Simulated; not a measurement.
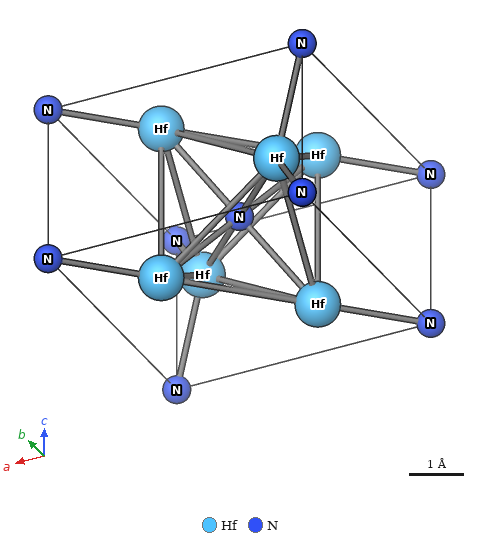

Fig. 1: The input geometry (ball-and-stick view of the cell of the calculation, seen at an oblique angle).

# Single-point calculation, with input and output: Hf2N

Hf2N (6 atoms in the cell), computed with DFT, r2SCAN, plane waves, PAW, no spin polarisation.

The structure derives from a Materials Project entry. Some settings of this run were made unusual or wrong on purpose.

**Input**
```yaml
crystal:
  lattice:
    - [5.3251070779, 0.0, 0.0]
    - [0.0, 5.3251070779, 0.0]
    - [0.0, 0.0, 3.2499869535]
  atoms:
    - { symbol: Hf, position: [0.2954865864, 0.2954865864, 0.0] }
    - { symbol: Hf, position: [0.7045134136, 0.7045134136, 0.0] }
    - { symbol: Hf, position: [0.7954865864, 0.2045134136, 0.5] }
    - { symbol: Hf, position: [0.2045134136, 0.7954865864, 0.5] }
    - { symbol: "N", position: [0.0, 0.0, 0.0] }
    - { symbol: "N", position: [0.5, 0.5, 0.5] }
basis:
  ecutwfc: 500
kpoints:
  mp_grid: { grid: [8, 8, 12] }
hamiltonian:
  xc: r2scan
scf:
  occupations: { method: methfessel_paxton, width: 2.0 }
  max_iter: 80
output:
  forces: true
  eigenvalues: true
  stress: true
```

Launched with:
```bash
dft run input.yaml --threads 1 --pin off --max-ram 2560MiB --backend cpu --events-out ev --progress --plain --runs-dir out
```

**The program's output**
```
band count auto-derived: 83 (N_el = 114.0; filled up to band 57; 69 by the electrons, moments and atoms)
Engine: dft, x86_64-unknown-linux-gnu
Pseudopotentials: kind: paw
Pseudopotential: Hf, paw, valence charge 26, recommended cutoff 500 eV (meta_gga), Hf.paw
Pseudopotential: N, paw, valence charge 5, recommended cutoff 500 eV (meta_gga), N.paw
Functional definition: r2SCAN
  parameter k0 = 0.174
  parameter k1 = 0.065
  parameter a1 = 4.9479
  exchange = r2scan_x(k0 = k0, k1 = k1, a1 = a1)
  correlation = r2scan_c
Crystal: 6 atoms, lattice volume = 92.159 Å³
Basis set: ecut = 500 eV, 2343 PW (Γ), exchange–correlation on 160×160×96 points (64 copies of the dense FFT grid, shifted against one another)
Bands: 83, of which v1, the nominal top of the filled ones, is band 57 counted from 1 (56 counted from 0)
Symmetry: 16 space group operations
Space group: P42/mnm (ITA 136), of the structure as read, at distance tolerance 4.5e-5 Å
k-points: 105 of 768
Non-local potential: Hf, projectors of the file, l = 0: 3, l = 1: 2, l = 2: 2, l = 3: 3
Non-local potential: N, projectors of the file, l = 0: 2, l = 1: 2, l = 2: 1
PAW form: soft (Blöchl's): semilocal exchange-correlation on the pseudo side does not see the compensation charge
PAW frozen core: Hf, regenerated for the run's functional (the file was generated under x = pbe(κ = 0.804, μ = 0.2195149727645171), c = pbe(β = 0.06672455060314922))
PAW frozen core: N, regenerated for the run's functional (the file was generated under x = pbe(κ = 0.804, μ = 0.2195149727645171), c = pbe(β = 0.06672455060314922))
PAW one-centre angular grid: Hf, 974 points (default); XC on 160 Gauss nodes
PAW one-centre angular grid: N, 302 points (default); XC on 160 Gauss nodes
Initial density: superposition of atomic densities (neutral atoms: chi_scale 0, normalization atom), corrected by the library's trained network
Initial wavefunctions: pseudopotential atomic-orbital guess
Functional: x = r2scan, c = r2scan; τ floored in thin density (d = 2e-4 eV/Å³)
SCF iter   1: F=—  HF=-63709.657209 eV  |F-HF|=—  |Δ(HF+E_count)|=         —  Δρ=1.41e-2  dr2=1.73e-1  dr2_τ=3.50e-1  ethr=1.77e-3  ⟨swp⟩=4.7  Hψ=26941  notcnv=0
preconditioner: auto → Kerker (q_TF=auto, 2.827 Å⁻¹)  [metal: Δε(μ)=0.048 eV  Ē_g=22.350 eV  σ=2.000 eV  W_gap=0.02  n_scr=38 (ndim 8)  ℏωp=39.8 eV  f_vac=0.000  D(μ)=3.02/eV (n_scr^D=22)]
SCF iter   2: F=—  HF=-63709.771909 eV  |F-HF|=—  |Δ(HF+E_count)|=   1.15e-1  S|Δr|=    0.00e0  Δρ=7.67e-3  dr2=5.89e-2  dr2_τ=4.18e-3  ethr=1.51e-4  ⟨swp⟩=2.0  Hψ=16136  notcnv=0
SCF iter   3: F=—  HF=-63709.767921 eV  |F-HF|=—  |Δ(HF+E_count)|=   3.99e-3  S|Δr|=    0.00e0  Δρ=4.97e-3  dr2=1.69e-2  dr2_τ=1.45e-3  ethr=5.17e-5  ⟨swp⟩=2.0  Hψ=11844  notcnv=0
SCF iter   4: F=—  HF=-63709.770283 eV  |F-HF|=—  |Δ(HF+E_count)|=   2.36e-3  S|Δr|=    0.00e0  Δρ=1.74e-3  dr2=1.75e-3  dr2_τ=1.43e-4  ethr=1.49e-5  ⟨swp⟩=2.5  Hψ=11897  notcnv=0
SCF iter   5: F=—  HF=-63709.771012 eV  |F-HF|=—  |Δ(HF+E_count)|=   7.28e-4  S|Δr|=    0.00e0  Δρ=4.00e-4  dr2=1.55e-4  dr2_τ=7.20e-6  ethr=1.54e-6  ⟨swp⟩=2.1  Hψ=10515  notcnv=0
SCF iter   6: F=—  HF=-63709.771057 eV  |F-HF|=—  |Δ(HF+E_count)|=   4.57e-5  S|Δr|=    0.00e0  Δρ=2.15e-4  dr2=5.93e-5  dr2_τ=3.68e-6  ethr=1.36e-7  ⟨swp⟩=2.0  Hψ=13468  notcnv=0
SCF iter   7: F=—  HF=-63709.771056 eV  |F-HF|=—  |Δ(HF+E_count)|=   9.32e-7  S|Δr|=    0.00e0  Δρ=3.38e-5  dr2=2.19e-6  dr2_τ=2.65e-8  ethr=5.20e-8  ⟨swp⟩=2.0  Hψ=12746  notcnv=0
SCF iter   8: F=—  HF=-63709.771056 eV  |F-HF|=—  |Δ(HF+E_count)|=   5.99e-7  S|Δr|=    0.00e0  Δρ=1.40e-5  dr2=3.73e-7  dr2_τ=1.06e-8  ethr=1.93e-9  ⟨swp⟩=2.3  Hψ=14875  notcnv=0
SCF iter   9: F=-63709.771056 eV  HF=-63709.771056 eV  |F-HF|=8.92e-9  |Δ(HF+E_count)|=   7.76e-8  S|Δr|=    0.00e0  Δρ=2.59e-6  dr2=6.39e-9  dr2_τ=1.04e-9  ethr=8.77e-11  ⟨swp⟩=9.1  Hψ=33457  notcnv=0
SCF 1 converged in 9 iterations: F = -63709.771056 eV  dr2 = 6.39e-9
  greatest PAW one-centre occupation: 0.998 electrons in one spin orbital (limit 2), on the Hf atom at site 3 (counted from 0), in its partial waves of l = 3
SCF converged after 9 iterations
Stability not checked: this state was not tested for a lower state beside it, because cold or Methfessel-Paxton smearing, or corrected tetrahedra, fill the levels in a way that the test cannot read (fill_not_monotonic; see scf.lower_state_search)
Free energy (F): -63709.771056 eV
Harris-Foulkes:  -63709.771056 eV  (|F-HF|=8.92e-9)
Internal energy: -63709.826274 eV  (E = F + TS)
E sigma→0 (E₀):  -63709.784860 eV
Entropy (-TS):   0.055218 eV (9.203 meV/atom)
Fermi energy:    21.063629 eV
--- Per-component energies (eV) ---
  E_band       = 304.908848
  E_kinetic    = 1963.077231
  E_local      = -20038.850019  (includes V_loc(G=0)·N_el)
  E_nonlocal   = -4904.050862
  E_hartree    = 9458.237717
  E_xc         = -1255.306040
  E_vxc        = -1345.779672  (∫ρ·V_xc dr)
  E_paw        = -28065.844829  (= ΣΔE_a)
  E_vpaw       = 5646.657714  (= ΣTr[D̂ρ^β])
  E_aug_tail   = 0.000032  (compensation charges beyond the density's cutoff)
  E_vtau       = 67.376854  (kinetic-family band-sum trace: ∫τ·v_τ [+ j·A + Jᵃ·Aᵃ] dr)
  E_ewald      = -20868.316460
  E_core_change = 1.226958  (= ΣΔE_core)
  E_smearing   = 0.055218  (= −TS)
  E_closure    = -0.000000  (closes the sum)
  Σ components = -63709.771056   (vs F -63709.771056, Δ=0.00e0)
--- Forces (eV/Å), atoms counted from 1 ---
  atom   1  Hf    -0.15307564    -0.15307564    -0.00000000
  atom   2  Hf     0.15307564     0.15307564     0.00000000
  atom   3  Hf    -0.15307564     0.15307564     0.00000000
  atom   4  Hf     0.15307564    -0.15307564    -0.00000000
  atom   5  N      0.00000000     0.00000000     0.00000000
  atom   6  N      0.00000000     0.00000000    -0.00000000
  max |Σ_I F_I| component: 2.78e-17 eV/Å
--- Stress (GPa, compression-positive) ---
        0.225923      -0.000000      -0.000000
       -0.000000       0.225923      -0.000000
       -0.000000      -0.000000      -0.104544
  P = ⅓ Tr σ = 0.1158 GPa (1.158 kbar)
--- Band table (eV; the first three rows and the last of 105) ---
  k-point 0: bands = ["-42.6508", "-42.5848", "-42.5848", "-42.5557", "-11.4547", "-10.9843", "-10.9048", "-10.9048", "-10.6808", "-10.5230", "-10.4481", "-10.4481", "-10.3339", "-10.3339", "-10.3270", "-10.3057", "3.7084", "5.4340", "8.9259", "8.9339", "8.9339", "8.9523", "8.9679", "8.9773", "8.9773", "8.9796", "8.9796", "8.9822", "8.9856", "8.9872", "8.9896", "8.9903", "8.9903", "9.0046", "9.0072", "9.0072", "9.0170", "9.0170", "9.0173", "9.0182", "9.0228", "9.0412", "9.0434", "9.0522", "9.0522", "9.0763", "13.9205", "13.9205", "15.1686", "15.8279", "16.1830", "16.1830", "17.2217", "18.7025", "20.4997", "21.9336", "22.0798", "22.0798", "22.0927", "22.7333", "22.9075", "22.9075", "23.9378", "24.1255", "24.3016", "24.3016", "27.2393", "27.2393", "27.7677", "27.8479", "27.8537", "27.8537", "28.2376", "28.7130", "30.3057", "30.3057", "30.4871", "32.3344", "32.6110", "33.0358", "33.0358", "33.9957", "36.4425"]
  k-point 1: bands = ["-42.6481", "-42.5837", "-42.5837", "-42.5562", "-11.4370", "-10.9707", "-10.8927", "-10.8927", "-10.7013", "-10.5348", "-10.4761", "-10.4761", "-10.3634", "-10.3394", "-10.3394", "-10.3150", "3.7640", "5.4240", "8.9289", "8.9373", "8.9373", "8.9549", "8.9670", "8.9726", "8.9726", "8.9794", "8.9794", "8.9820", "8.9844", "8.9854", "8.9911", "8.9949", "8.9949", "9.0053", "9.0053", "9.0081", "9.0157", "9.0187", "9.0187", "9.0189", "9.0255", "9.0388", "9.0427", "9.0496", "9.0496", "9.0737", "14.0450", "14.0450", "14.9097", "16.1272", "16.1872", "16.1872", "17.0784", "18.8294", "20.4178", "21.4860", "21.4860", "21.6479", "22.2854", "22.9205", "23.4326", "23.4326", "24.0538", "24.2485", "24.2485", "24.3647", "27.3401", "27.3401", "27.5352", "27.7437", "27.7779", "27.7779", "28.2770", "28.5299", "30.5944", "30.5944", "30.9018", "31.8079", "32.6610", "32.8950", "32.8950", "34.7778", "36.3971"]
  k-point 2: bands = ["-42.6403", "-42.5807", "-42.5807", "-42.5579", "-11.3864", "-10.9313", "-10.8577", "-10.8577", "-10.7550", "-10.5744", "-10.5502", "-10.5502", "-10.4582", "-10.3583", "-10.3583", "-10.3427", "3.9174", "5.3886", "8.9377", "8.9465", "8.9465", "8.9622", "8.9638", "8.9638", "8.9658", "8.9765", "8.9811", "8.9813", "8.9813", "8.9897", "8.9955", "8.9977", "8.9977", "9.0050", "9.0050", "9.0110", "9.0111", "9.0206", "9.0214", "9.0214", "9.0252", "9.0406", "9.0424", "9.0430", "9.0430", "9.0659", "14.3852", "14.3852", "14.5413", "16.1935", "16.1935", "16.6541", "16.7052", "19.1630", "20.2054", "20.6938", "20.6938", "21.1589", "22.5761", "23.4443", "24.0491", "24.0491", "24.1047", "24.1047", "24.2849", "25.0507", "27.1124", "27.4905", "27.5455", "27.5455", "27.6854", "27.6854", "28.0444", "28.5658", "30.2858", "31.3490", "31.3490", "32.2929", "32.5913", "32.5913", "33.4504", "35.4959", "36.1228"]
  k-point 104: bands = ["-42.5849", "-42.5849", "-42.5698", "-42.5698", "-11.2912", "-11.2912", "-11.0637", "-11.0637", "-10.5700", "-10.5700", "-10.5487", "-10.5487", "-10.5384", "-10.5384", "-10.4128", "-10.4128", "4.7746", "4.7746", "8.9583", "8.9583", "8.9762", "8.9762", "8.9788", "8.9788", "8.9809", "8.9809", "8.9830", "8.9830", "8.9842", "8.9842", "8.9964", "8.9964", "9.0062", "9.0062", "9.0063", "9.0063", "9.0119", "9.0119", "9.0217", "9.0217", "9.0230", "9.0230", "9.0243", "9.0243", "9.0532", "9.0532", "14.9157", "14.9157", "15.2762", "15.2762", "15.8042", "15.8042", "19.0953", "19.0953", "20.1722", "20.1722", "20.1762", "20.1762", "22.2298", "22.2298", "23.8838", "23.8838", "25.7882", "25.7882", "26.8277", "26.8277", "27.4213", "27.4213", "27.8653", "27.8653", "28.7971", "28.7971", "28.8905", "28.8905", "30.1256", "30.1256", "31.8555", "31.8555", "32.2016", "32.2016", "34.1045", "34.1045", "36.2131"]
```

**Outcome**

- outcome: converged
- space group (tolerance 0.01 Å): P4₂/mnm (136)
- electrons treated: 114
- free energy: −63709.7711 eV
- Fermi energy: 21.064 eV
- gap on the k-point mesh: none (metallic)
- pressure: 0.12 GPa
- largest force (length of the vector): 0.216 eV/Å
- hardware: 1 thread of Intel Xeon (Sapphire Rapids), 32 GiB of memory available, shared host
- wall time: 58 s
- peak memory: 1.1 GiB

The input was spoiled on purpose: a smearing of electronvolts (`scf.occupations`). So wide a smearing fills empty bands and washes out gaps and moments. The program still converged, but the numbers can't be taken as results for the intended system.
